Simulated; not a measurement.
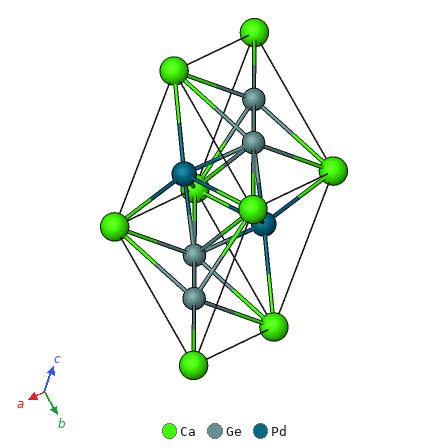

System: CaGe₂Pd₂, space group I4/mmm (No. 139). The picture shows the cell.

Input file:
```
crystal:
  lattice:
    - [-2.1045727857, 2.1045727857, 5.0263388215]
    - [2.1045727857, -2.1045727857, 5.0263388215]
    - [2.1045727857, 2.1045727857, -5.0263388215]
  atoms:
    - { symbol: Ca, position: [0.0, 0.0, 0.0] }
    - { symbol: Ge, position: [0.3775414504, 0.3775414504, 0.0] }
    - { symbol: Ge, position: [0.6224585496, 0.6224585496, 0.0] }
    - { symbol: Pd, position: [0.75, 0.25, 0.5] }
    - { symbol: Pd, position: [0.25, 0.75, 0.5] }
basis:
  ecutwfc: 420
kpoints:
  mp_grid: { grid: [12, 12, 12] }
hamiltonian:
  xc: lda
scf:
  occupations: { method: fermi_dirac, width: 0.15 }
output:
  forces: true
  stress: true
  eigenvalues: true
elastic:
  mode: relaxed_ion
  amplitude: 0.005
  stencil: two_point
```

Launched with:
```bash
dft run input.yaml --threads 2 --pin off --max-ram 6144MiB --backend cpu --events-out ev --progress --plain --runs-dir out
```

Method: elastic stress-strain coefficients at zero temperature from small strains of the given cell, Voigt order xx yy zz yz xz xy, Cartesian axes of the cell vectors; plane waves with PAW datasets, Γ-centred k mesh. Level: LDA, no spin polarisation.

```json
{"setting": "wave cutoff", "value": "420 eV"}
{"setting": "k mesh", "value": "12×12×12"}
{"setting": "occupations", "value": "Fermi–Dirac"}
{"setting": "smearing width", "value": "0.15 eV"}
{"setting": "ions", "value": "relaxed"}
{"setting": "strain amplitude", "value": "0.005"}
```

What does the calculation give for the sound velocities against the direction of travel in the xz plane, from the elastic constants and the density?

Along x the longitudinal wave runs at 4.50 km/s and the transverse ones at 2.28 and 1.51 km/s; along y the longitudinal wave runs at 4.50 km/s and the transverse ones at 2.28 and 1.51 km/s; along z the longitudinal wave runs at 4.74 km/s and the transverse ones at 2.28 and 2.28 km/s; along x + y they run at 4.06, 2.47 and 2.28 km/s (density 7.42 g/cm³). Over all directions E runs from 50 to 108 GPa, a ratio of 2.2. E is 94 GPa along x, 94 GPa along y and 77 GPa along z, and 75 GPa along the body diagonal x + y + z. The Hill averages are K = 106 GPa and G = 31 GPa, Poisson's ratio 0.37; K/G = 3.44, above Pugh's empirical 1.75, a sign of ductile behaviour in a metal.

Stiffness matrix C (GPa), Voigt order:
|  | xx | yy | zz | yz | xz | xy |
| --- | --- | --- | --- | --- | --- | --- |
| xx | 150.6 | 60.0 | 97.2 | 0.0 | 0.0 | 0.0 |
| yy | 60.0 | 150.6 | 97.2 | 0.0 | 0.0 | 0.0 |
| zz | 97.3 | 97.3 | 166.9 | 0.0 | 0.0 | 0.0 |
| yz | 0.0 | 0.0 | 0.0 | 38.7 | 0.0 | 0.0 |
| xz | 0.0 | 0.0 | 0.0 | 0.0 | 38.7 | 0.0 |
| xy | 0.0 | 0.0 | 0.0 | 0.0 | 0.0 | 16.9 |

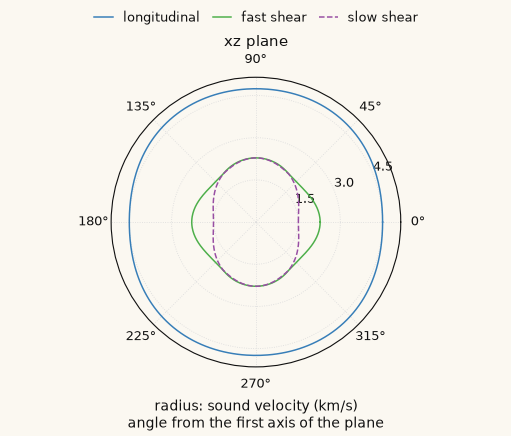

Note: metal sensitive to the k mesh.

Time and hardware: the LDA elastic-constant run behind this (5 atoms in its input) took 9.8 min on 2 threads of Intel Xeon 6975P-C (Granite Rapids), with a peak memory of 1.7 GiB. The host was shared, so the time is rough. The program was a development build.
